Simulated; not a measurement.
# Lattice dynamics of LuPd3 (Pm-3m)

Wanted: phonon frequencies of LuPd3 (Pm-3m) and what follows from them.

Main program and level: unnamed code; DFT PBEsol, scalar-relativistic, plane waves, PAW.

## (1) Set-up

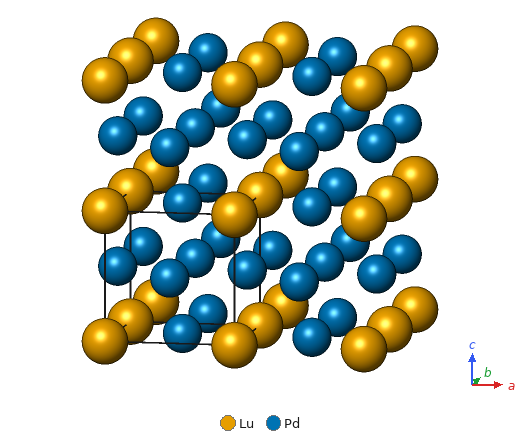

The starting structure, seen slightly off an axis (lutetium orange, palladium blue). 2×2×2 cells are drawn. Some periodic images of atoms are drawn too.

## (2) Bringing the structure to rest

Harmonic phonons are second derivatives at a point where the forces vanish, and they are wanted at zero stress, so atoms and cell are relaxed first.

File input.yaml:

```yaml
crystal:
  lattice:
    - [4.029, 0.0, 0.0]
    - [0.0, 4.029, 0.0]
    - [0.0, 0.0, 4.029]
  atoms:
    - { symbol: Lu, position: [0.0, 0.0, 0.0] }
    - { symbol: Pd, position: [0.0, 0.5, 0.5] }
    - { symbol: Pd, position: [0.5, 0.0, 0.5] }
    - { symbol: Pd, position: [0.5, 0.5, 0.0] }
kpoints:
  mp_grid: { grid: [12, 12, 12] }
hamiltonian:
  xc: pbesol
scf:
  occupations: { method: gaussian, width: 0.1 }
output:
  forces: true
  stress: true
  eigenvalues: true
relax:
  adjacent_minimum: "off"
  f_tol: 0.005
  max_steps: 80
  cell: { stress_tol: 0.05 }
```

The run is started by

```console
$ dft run input.yaml --threads 8 --pin off --max-ram 14336MiB --backend cpu --events-out ev --progress --plain --runs-dir out
```

Numbers of over 12 decimals in the logs are rounded to 6 here.

The program printed:

```text
Engine: dft, aarch64-unknown-linux-gnu
Pseudopotentials: kind: paw
Pseudopotential: Lu, paw, valence charge 25, recommended cutoff 420 eV (normal), Lu.paw
Pseudopotential: Pd, paw, valence charge 18, recommended cutoff 420 eV (normal), Pd.paw
Functional definition: PBEsol
  exchange = pbesol_x
  correlation = pbesol_c
Crystal: 4 atoms, lattice volume = 65.402 Å³
Basis set: ecut = 420 eV, 1309 PW (Γ), exchange–correlation on 54×54×54 points (8 copies of the dense FFT grid, shifted against one another)
Bands: 48, of which v1, the nominal top of the filled ones, is band 40 counted from 1 (39 counted from 0)
Symmetry: 48 space group operations
Space group: Pm-3m (ITA 221), of the structure as read, at distance tolerance 4.0e-5 Å
k-points: 84 of 1728
Non-local potential: Lu, projectors of the file, l = 0: 3, l = 1: 2, l = 2: 2, l = 3: 3
Non-local potential: Pd, projectors of the file, l = 0: 2, l = 1: 2, l = 2: 2, l = 3: 1
PAW form: soft (Blöchl's): semilocal exchange-correlation on the pseudo side does not see the compensation charge
PAW frozen core: Lu, regenerated for the run's functional, and the local potential with it (the file was generated under x = pbe(κ = 0.804, μ = 0.219515), c = pbe(β = 0.066725))
PAW frozen core: Pd, regenerated for the run's functional, and the local potential with it (the file was generated under x = pbe(κ = 0.804, μ = 0.219515), c = pbe(β = 0.066725))
PAW one-centre angular grid: Lu, 590 points (default); XC on 64 Gauss nodes
PAW one-centre angular grid: Pd, 590 points (default); XC on 64 Gauss nodes
Initial density: superposition of atomic densities (neutral atoms: chi_scale 0, normalization atom), corrected by the library's trained network
Initial wavefunctions: pseudopotential atomic-orbital guess
Functional: x = pbesol(κ = 0.804, μ = 0.123457), c = pbesol(β = 0.046)
SCF iter   1: F=—  HF=-35335.012915 eV  |F-HF|=—  |Δ(HF+E_count)|=         —  Δρ=1.22e-2  dr2=1.22e-1  ethr=1.77e-3  ⟨swp⟩=6.7  Hψ=17243  notcnv=0
preconditioner: auto → Kerker (q_TF=auto, 2.816 Å⁻¹)  [metal: Δε(μ)=0.026 eV  Ē_g=10.594 eV  σ=0.100 eV  W_gap=0.14  n_scr=26 (ndim 8)  ℏωp=33.4 eV  f_vac=0.000  D(μ)=3.57/eV (n_scr^D=32)]
SCF iter   2: F=—  HF=-35334.992860 eV  |F-HF|=—  |Δ(HF+E_count)|=   2.01e-2  Δρ=4.76e-3  dr2=2.33e-2  ethr=1.54e-4  ⟨swp⟩=2.2  Hψ=8129  notcnv=0  defer=18
SCF iter   3: F=—  HF=-35334.991139 eV  |F-HF|=—  |Δ(HF+E_count)|=   1.72e-3  Δρ=1.65e-3  dr2=1.40e-3  ethr=2.95e-5  ⟨swp⟩=2.1  Hψ=5788  notcnv=0  defer=18
SCF iter   4: F=—  HF=-35334.989855 eV  |F-HF|=—  |Δ(HF+E_count)|=   1.28e-3  Δρ=1.07e-3  dr2=9.81e-4  ethr=1.77e-6  ⟨swp⟩=3.0  Hψ=8289  notcnv=0  defer=33
SCF iter   5: F=—  HF=-35334.989575 eV  |F-HF|=—  |Δ(HF+E_count)|=   2.79e-4  Δρ=4.74e-4  dr2=1.80e-4  ethr=1.24e-6  ⟨swp⟩=2.0  Hψ=6597  notcnv=0  defer=33
SCF iter   6: F=—  HF=-35334.989553 eV  |F-HF|=—  |Δ(HF+E_count)|=   2.22e-5  Δρ=1.32e-4  dr2=1.28e-5  ethr=2.28e-7  ⟨swp⟩=2.0  Hψ=6801  notcnv=0  defer=33
SCF iter   7: F=—  HF=-35334.989565 eV  |F-HF|=—  |Δ(HF+E_count)|=   1.19e-5  Δρ=3.08e-5  dr2=3.79e-7  ethr=1.62e-8  ⟨swp⟩=2.1  Hψ=7103  notcnv=0  defer=33
SCF iter   8: F=-35334.989565 eV  HF=-35334.989565 eV  |F-HF|=2.84e-8  |Δ(HF+E_count)|=   1.97e-7  Δρ=9.30e-6  dr2=4.03e-8  ethr=1.27e-10  ⟨swp⟩=11.9  Hψ=24696  notcnv=0
SCF 1 converged in 8 iterations: F = -35334.989565 eV  dr2 = 4.03e-8
  greatest PAW one-centre occupation: 0.999 electrons in one spin orbital (limit 2), on the Pd atom at site 1 (counted from 0), in its partial waves of l = 0
relax step   1: F+E_penalty+E_count = -35334.98956475 eV  Δ(F+E_penalty+E_count) = +0.000e0 eV  max|allowed force component| = 4.332e-29 eV/Å  Δτ_max = 0.0000 Å  P = -1.259 GPa  Ω = 65.402 Å³  (8 SCF iters, dr2 threshold 1.00e-7 eV, accepted)
Crystal: 4 atoms, lattice volume = 64.127 Å³
Basis set: ecut = 420 eV, 1237 PW (Γ), exchange–correlation on 54×54×54 points (8 copies of the dense FFT grid, shifted against one another)
Initial density: handed on by an earlier stage of this run
Initial wavefunctions: those handed on with the density
iter 1 solved again at ethr=8.10e-5 eV; its pass at ethr=3.10e-3 eV (dr2=6.40e-2 eV) is discarded
SCF iter   1: F=—  HF=-35334.998105 eV  |F-HF|=—  |Δ(HF+E_count)|=         —  Δρ=7.31e-3  dr2=6.05e-2  ethr=8.10e-5  ⟨swp⟩=2.0  Hψ=20254  notcnv=0
preconditioner: auto → Kerker (q_TF=auto, 2.825 Å⁻¹)  [metal: Δε(μ)=0.024 eV  Ē_g=10.733 eV  σ=0.100 eV  W_gap=0.13  n_scr=26 (ndim 8)  ℏωp=33.8 eV  f_vac=0.000  D(μ)=3.56/eV (n_scr^D=32)]
SCF iter   2: F=—  HF=-35334.991238 eV  |F-HF|=—  |Δ(HF+E_count)|=   6.87e-3  Δρ=3.76e-3  dr2=2.00e-2  ethr=7.66e-5  ⟨swp⟩=1.1  Hψ=4118  notcnv=0
SCF iter   3: F=—  HF=-35334.988392 eV  |F-HF|=—  |Δ(HF+E_count)|=   2.85e-3  Δρ=1.19e-3  dr2=1.31e-3  ethr=2.53e-5  ⟨swp⟩=2.0  Hψ=5655  notcnv=0
SCF iter   4: F=—  HF=-35334.988346 eV  |F-HF|=—  |Δ(HF+E_count)|=   4.56e-5  Δρ=8.84e-4  dr2=3.86e-4  ethr=1.65e-6  ⟨swp⟩=3.0  Hψ=7852  notcnv=0
SCF iter   5: F=—  HF=-35334.987956 eV  |F-HF|=—  |Δ(HF+E_count)|=   3.90e-4  Δρ=4.38e-4  dr2=1.89e-4  ethr=4.88e-7  ⟨swp⟩=3.1  Hψ=7602  notcnv=0
SCF iter   6: F=—  HF=-35334.987917 eV  |F-HF|=—  |Δ(HF+E_count)|=   3.88e-5  Δρ=1.14e-4  dr2=1.12e-5  ethr=2.39e-7  ⟨swp⟩=2.0  Hψ=5261  notcnv=0
SCF iter   7: F=—  HF=-35334.987914 eV  |F-HF|=—  |Δ(HF+E_count)|=   2.93e-6  Δρ=2.79e-5  dr2=5.18e-7  ethr=1.42e-8  ⟨swp⟩=2.0  Hψ=6812  notcnv=0
SCF iter   8: F=-35334.987913 eV  HF=-35334.987914 eV  |F-HF|=1.55e-7  |Δ(HF+E_count)|=   3.18e-7  Δρ=1.52e-5  dr2=1.63e-7  ethr=5.06e-10  ⟨swp⟩=10.5  Hψ=23600  notcnv=0
SCF 2 converged in 8 iterations: F = -35334.987913 eV  dr2 = 1.63e-7
  greatest PAW one-centre occupation: 0.999 electrons in one spin orbital (limit 2), on the Pd atom at site 2 (counted from 0), in its partial waves of l = 0
relax step   2: F+E_penalty+E_count = -35334.98791344 eV  Δ(F+E_penalty+E_count) = +1.651e-3 eV  max|allowed force component| = 4.681e-29 eV/Å  Δτ_max = 0.0000 Å  P = +1.856 GPa  Ω = 64.127 Å³  energy of the carried Pulay correction = +4.817e-4 eV  (8 SCF iters, dr2 threshold 4.00e-7 eV, rejected (line search))
Crystal: 4 atoms, lattice volume = 64.881 Å³
iter 1 solved again at ethr=2.49e-5 eV; its pass at ethr=3.10e-3 eV (dr2=1.97e-2 eV) is discarded
SCF iter   1: F=—  HF=-35334.995426 eV  |F-HF|=—  |Δ(HF+E_count)|=         —  Δρ=4.17e-3  dr2=2.02e-2  ethr=2.49e-5  ⟨swp⟩=2.0  Hψ=19050  notcnv=0
preconditioner: auto → Kerker (q_TF=auto, 2.819 Å⁻¹)  [metal: Δε(μ)=0.026 eV  Ē_g=10.664 eV  σ=0.100 eV  W_gap=0.15  n_scr=26 (ndim 8)  ℏωp=33.6 eV  f_vac=0.000  D(μ)=3.09/eV (n_scr^D=26)]
SCF iter   2: F=—  HF=-35334.993048 eV  |F-HF|=—  |Δ(HF+E_count)|=   2.38e-3  Δρ=2.17e-3  dr2=6.81e-3  ethr=2.49e-5  ⟨swp⟩=1.0  Hψ=4063  notcnv=0
SCF iter   3: F=—  HF=-35334.992033 eV  |F-HF|=—  |Δ(HF+E_count)|=   1.02e-3  Δρ=7.00e-4  dr2=4.40e-4  ethr=8.62e-6  ⟨swp⟩=2.0  Hψ=5675  notcnv=0
SCF iter   4: F=—  HF=-35334.992036 eV  |F-HF|=—  |Δ(HF+E_count)|=   2.94e-6  Δρ=5.39e-4  dr2=1.37e-4  ethr=5.56e-7  ⟨swp⟩=3.0  Hψ=7948  notcnv=0
SCF iter   5: F=—  HF=-35334.991882 eV  |F-HF|=—  |Δ(HF+E_count)|=   1.53e-4  Δρ=3.56e-4  dr2=8.04e-5  ethr=1.74e-7  ⟨swp⟩=3.0  Hψ=7917  notcnv=0
SCF iter   6: F=—  HF=-35334.991884 eV  |F-HF|=—  |Δ(HF+E_count)|=   1.66e-6  Δρ=2.51e-4  dr2=3.97e-5  ethr=1.02e-7  ⟨swp⟩=2.0  Hψ=7114  notcnv=0
SCF iter   7: F=—  HF=-35334.991881 eV  |F-HF|=—  |Δ(HF+E_count)|=   3.04e-6  Δρ=1.01e-4  dr2=6.56e-6  ethr=5.02e-8  ⟨swp⟩=2.2  Hψ=6409  notcnv=0
SCF iter   8: F=—  HF=-35334.991874 eV  |F-HF|=—  |Δ(HF+E_count)|=   7.11e-6  Δρ=2.08e-5  dr2=2.86e-7  ethr=8.30e-9  ⟨swp⟩=2.2  Hψ=6541  notcnv=0
SCF iter   9: F=—  HF=-35334.991874 eV  |F-HF|=—  |Δ(HF+E_count)|=   7.97e-8  Δρ=2.84e-6  dr2=6.38e-9  ethr=3.63e-10  ⟨swp⟩=2.2  Hψ=7512  notcnv=0
SCF iter  10: F=—  HF=-35334.991874 eV  |F-HF|=—  |Δ(HF+E_count)|=   1.27e-9  Δρ=6.64e-7  dr2=2.51e-10  ethr=8.08e-12  ⟨swp⟩=2.8  Hψ=7983  notcnv=0
SCF iter  11: F=-35334.991874 eV  HF=-35334.991874 eV  |F-HF|=1.46e-11  |Δ(HF+E_count)|=  8.73e-11  Δρ=1.43e-7  dr2=1.52e-11  ethr=1.00e-12  ⟨swp⟩=6.9  Hψ=21820  notcnv=0
SCF 3 converged in 11 iterations: F = -35334.991874 eV  dr2 = 1.52e-11
relax step   3: F+E_penalty+E_count = -35334.99187361 eV  Δ(F+E_penalty+E_count) = -2.309e-3 eV  max|allowed force component| = 2.212e-29 eV/Å  Δτ_max = 0.0000 Å  P = -0.029 GPa  Ω = 64.881 Å³  energy of the carried Pulay correction = +1.959e-4 eV  (11 SCF iters, accepted)
Initial wavefunctions: pseudopotential atomic-orbital guess (no wavefunctions were taken with the density)
iter 1 solved again at ethr=2.61e-8 eV; its pass at ethr=3.10e-3 eV (dr2=2.06e-5 eV) is discarded
SCF iter   1: F=—  HF=-35334.991669 eV  |F-HF|=—  |Δ(HF+E_count)|=         —  Δρ=1.14e-5  dr2=1.42e-8  ethr=2.61e-8  ⟨swp⟩=5.0  Hψ=35000  notcnv=0
preconditioner: auto → Kerker (q_TF=auto, 2.819 Å⁻¹)  [metal: Δε(μ)=0.005 eV  Ē_g=10.658 eV  σ=0.100 eV  W_gap=0.03  n_scr=26 (ndim 8)  ℏωp=33.6 eV  f_vac=0.000  D(μ)=3.37/eV (n_scr^D=26)]
SCF iter   2: F=—  HF=-35334.991683 eV  |F-HF|=—  |Δ(HF+E_count)|=   1.41e-5  Δρ=7.77e-6  dr2=1.38e-8  ethr=1.79e-11  ⟨swp⟩=3.8  Hψ=11097  notcnv=0
SCF iter   3: F=—  HF=-35334.991683 eV  |F-HF|=—  |Δ(HF+E_count)|=   2.71e-9  Δρ=4.21e-6  dr2=2.34e-9  ethr=1.74e-11  ⟨swp⟩=3.0  Hψ=7121  notcnv=0
SCF iter   4: F=—  HF=-35334.991683 eV  |F-HF|=—  |Δ(HF+E_count)|=  4.37e-11  Δρ=1.84e-6  dr2=4.74e-10  ethr=2.96e-12  ⟨swp⟩=2.0  Hψ=6457  notcnv=0
iter 5 did not close the SCF: its close was put off for the readings that it lacked (scf_convergence_deferred on its scf_iter line)
SCF iter   5: F=-35334.991683 eV  HF=-35334.991683 eV  |F-HF|=1.46e-11  |Δ(HF+E_count)|=  7.28e-11  Δρ=4.96e-7  dr2=3.72e-11  ethr=1.00e-12  ⟨swp⟩=2.0  Hψ=6515  notcnv=0
SCF iter   6: F=-35334.991683 eV  HF=-35334.991683 eV  |F-HF|=1.46e-11  |Δ(HF+E_count)|=  2.91e-11  Δρ=1.34e-7  dr2=2.95e-12  ethr=1.00e-12  ⟨swp⟩=6.0  Hψ=21645  notcnv=0
SCF 4 converged in 6 iterations: F = -35334.991683 eV  dr2 = 2.95e-12
  greatest PAW one-centre occupation: 0.999 electrons in one spin orbital (limit 2), on the Pd atom at site 3 (counted from 0), in its partial waves of l = 0
relax step   4: F+E_penalty+E_count = -35334.99168346 eV  Δ(F+E_penalty+E_count) = +1.902e-4 eV  max|allowed force component| = 9.926e-30 eV/Å  Δτ_max = 0.0000 Å  P = -0.028 GPa  Ω = 64.881 Å³  stress off target by 2.75e-2 GPa  SCF on the basis re-selected at this cell (its energy is not comparable with the rows above)  (6 SCF iters)
basis re-selected at this cell: Δ(F+E_penalty+E_count) = +1.902e-4 eV, ΔP = +0.002 GPa vs the last step (what re-selecting the basis moved, of the pressure what is left beyond the Pulay correction that the steps carried, after the strain that the cell walked since its last selection, with what the two solves' SCF thresholds leave and, on support functions, any second-order correction that the steps lacked; it is no m [...]
SCF converged after 6 iterations
Free energy (F): -35334.991683 eV
Harris-Foulkes:  -35334.991683 eV  (|F-HF|=1.46e-11)
Internal energy: -35334.974812 eV  (E = F + TS)
E sigma→0 (E₀):  -35334.983248 eV
Entropy (-TS):   -0.016871 eV (-4.218 meV/atom)
Fermi energy:    19.498518 eV
--- Per-component energies (eV) ---
  E_band       = -259.415503
  E_kinetic    = 1968.972117
  E_local      = -11160.397236  (includes V_loc(G=0)·N_el)
  E_nonlocal   = 1239.199215
  E_hartree    = 4616.472605
  E_xc         = -723.385879
  E_vxc        = -896.131129  (∫ρ·V_xc dr)
  E_paw        = -18311.938003  (= ΣΔE_a)
  E_vpaw       = -644.004227  (= ΣTr[D̂ρ^β])
  E_aug_tail   = 0.000561  (compensation charges beyond the density's cutoff)
  E_ewald      = -12965.997932
  E_core_change = 2.099740  (= ΣΔE_core)
  E_smearing   = -0.016871  (= −TS)
  E_closure    = -0.000000  (closes the sum)
  Σ components = -35334.991683   (vs F -35334.991683, Δ=0.00e0)
--- Forces (eV/Å), atoms counted from 1 ---
  atom   1  Lu    -0.00000000     0.00000000     0.00000000
  atom   2  Pd     0.00000000     0.00000000     0.00000000
  atom   3  Pd    -0.00000000    -0.00000000     0.00000000
  atom   4  Pd    -0.00000000     0.00000000    -0.00000000
  max |Σ_I F_I| component: 6.05e-30 eV/Å
--- Stress (GPa, compression-positive) ---
       -0.027542       0.000000      -0.000000
        0.000000      -0.027542      -0.000000
       -0.000000      -0.000000      -0.027542
  P = ⅓ Tr σ = -0.0275 GPa (-0.275 kbar)
--- Band table (eV; the first three rows and the last of 84) ---
  k-point 0: bands = [... 36 lower, 19.5982, 19.5982, 19.5982, 23.1020, 23.1020, 23.1020, 23.6746, 23.6746, ... 4 higher]
  k-point 1: bands = [... 36 lower, 19.4396, 19.4396, 19.5983, 22.4130, 23.1133, 23.1133, 23.6229, 24.0765, ... 4 higher]
  k-point 2: bands = [... 36 lower, 19.0374, 19.0374, 19.5987, 21.3405, 23.0470, 23.0470, 23.4779, 24.3735, ... 4 higher]
  k-point 83: bands = [... 36 lower, 19.2635, 19.2635, 20.3591, 21.1118, 21.1118, 21.1118, 22.6012, 22.6012, ... 4 higher]
--- Relaxed structure (3 steps of the walk, 2 accepted, 1 SCFs on fresh bases) ---
  F+E_penalty+E_count = -35334.99168346 eV   max|allowed force component| = 9.926e-30 eV/Å   (the final SCF, on the basis selected at the relaxed cell)
  cell:  # Å, volume = 64.8805 Å³
    - [4.018260, 0, 0.0]
    - [0, 4.018260, 0.0]
    - [0, 0.0, 4.018260]
  atoms:
    - { symbol: Lu, position: [0, 0, 0] }
    - { symbol: Pd, position: [0, 0.5, 0.5] }
    - { symbol: Pd, position: [0.5, 0, 0.5] }
    - { symbol: Pd, position: [0.5, 0.5, 0] }
```

It took 11 s on 8 threads of Arm Neoverse V1, shared host; peak memory 0.6 GiB.

The steps of the relaxation:

```
step  energy less that of the first step (eV)  largest force component (eV/Å)  pressure (GPa)  volume (Å³)
   1                                   0.0000                          0.0000           -1.26        65.40
   2                                   0.0017                          0.0000            1.86        64.13
   3                                  -0.0023                          0.0000           -0.03        64.88
  4*                                  -0.0021                          0.0000           -0.03        64.88
```

Relaxation steps marked * repeat the geometry before them on a plane-wave basis chosen anew for their cell, so energy and pressure can jump there. Relaxation step 2 was tried and not accepted.

Forces are held to the 48 operations that the run works with; a distortion that breaks them can't arise in this run.

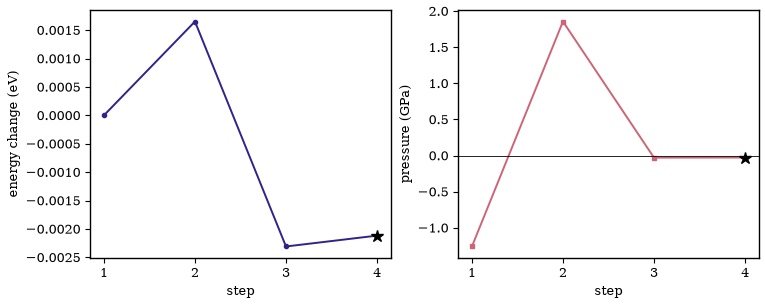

Energy and pressure along the relaxation. Stars mark steps on a basis chosen anew.

```
conventional cell, symmetrised  before  after  change
                         a (Å)   4.029  4.018  -0.3 %
                         b (Å)   4.029  4.018  -0.3 %
                         c (Å)   4.029  4.018  -0.3 %
              volume (Å³/atom)   16.35  16.22  -0.8 %
```

Final coordinates:

```xyz
4
Lattice="4.0183 0.0000 0.0000 0.0000 4.0183 0.0000 0.0000 0.0000 4.0183" Properties=species:S:1:pos:R:3 pbc="T T T"
Lu    0.0000    0.0000    0.0000
Pd    0.0000    2.0091    2.0091
Pd    2.0091    0.0000    2.0091
Pd    2.0091    2.0091    0.0000
```

Numbers from this step:

* pressure: -0.02754 GPa
* volume per atom: 16.22 Å³
* gap on the k-mesh: 0 eV

In this step the volume went from 16.35 to 16.22 Å³/atom.

## (3) Relaxing to small forces for the phonons

Phonons need a cell at rest on their own settings, so the relaxation is repeated with tight tolerances on forces and stress on the k mesh and occupations of the first response run.

input.yaml, the sections that differ from step 2:

```yaml
crystal:
  lattice:
    - [4.0182602858, 0.0, 0.0]
    - [0.0, 4.0182602858, 0.0]
    - [0.0, 0.0, 4.0182602858]
  atoms:
    - { symbol: Lu, position: [0.0, 0.0, 0.0] }
    - { symbol: Pd, position: [0.0, 0.5, 0.5] }
    - { symbol: Pd, position: [0.5, 0.0, 0.5] }
    - { symbol: Pd, position: [0.5, 0.5, 0.0] }
scf:
  occupations: { method: methfessel_paxton, width: 0.2 }
relax:
  adjacent_minimum: "off"
  f_tol: 0.001
  max_steps: 60
  cell: { stress_tol: 0.01 }
# kpoints, hamiltonian, output: as in step 2
```

The program printed:

```text
[...]
Crystal: 4 atoms, lattice volume = 64.881 Å³
Basis set: ecut = 420 eV, 1309 PW (Γ), exchange–correlation on 54×54×54 points (8 copies of the dense FFT grid, shifted against one another)
Bands: 48, of which v1, the nominal top of the filled ones, is band 40 counted from 1 (39 counted from 0)
Symmetry: 48 space group operations
[...]
k-points: 84 of 1728
[...]
--- Relaxed structure (3 steps of the walk, 2 accepted, 1 SCFs on fresh bases) ---
[...]
cell:  # Å, volume = 64.8631 Å³
    - [4.017900, 0, 0.0]
    - [0, 4.017900, 0.0]
    - [0, 0.0, 4.017900]
  atoms:
    - { symbol: Lu, position: [0, 0, 0] }
    - { symbol: Pd, position: [0, 0.5, 0.5] }
    - { symbol: Pd, position: [0.5, 0, 0.5] }
    - { symbol: Pd, position: [0.5, 0.5, 0] }
[key lines of the parts left out:]
SCF converged after 9 iterations
Free energy (F): -35334.985671 eV
Fermi energy:    19.498363 eV
P = ⅓ Tr σ = -0.0003 GPa (-0.003 kbar)
```

Elapsed: 11 s, on 8 threads; peak memory 0.6 GiB; 77 s of CPU time.

Little changed from the start: no atom moved by 0.005 Å and no cell edge by 0.1 %.

This step gave:

| Property | Result |
| --- | --- |
| pressure | -3.39e-4 GPa |

The forces vanish by symmetry and the pressure is 0.000 GPa, within the tolerances set. The cell now holds 16.22 Å³/atom.

(Part 1 of 2 ends here.)

[Logs are printed without paths, hosts, clocks, repeated set-up lines and the standing remarks that a program may print on its own settings, such as how far it seeks lower states.]

[Hosts, paths, dates, database ids (printed as entryN), source tags and the programs' standing remarks are cut or masked in the printed files.]
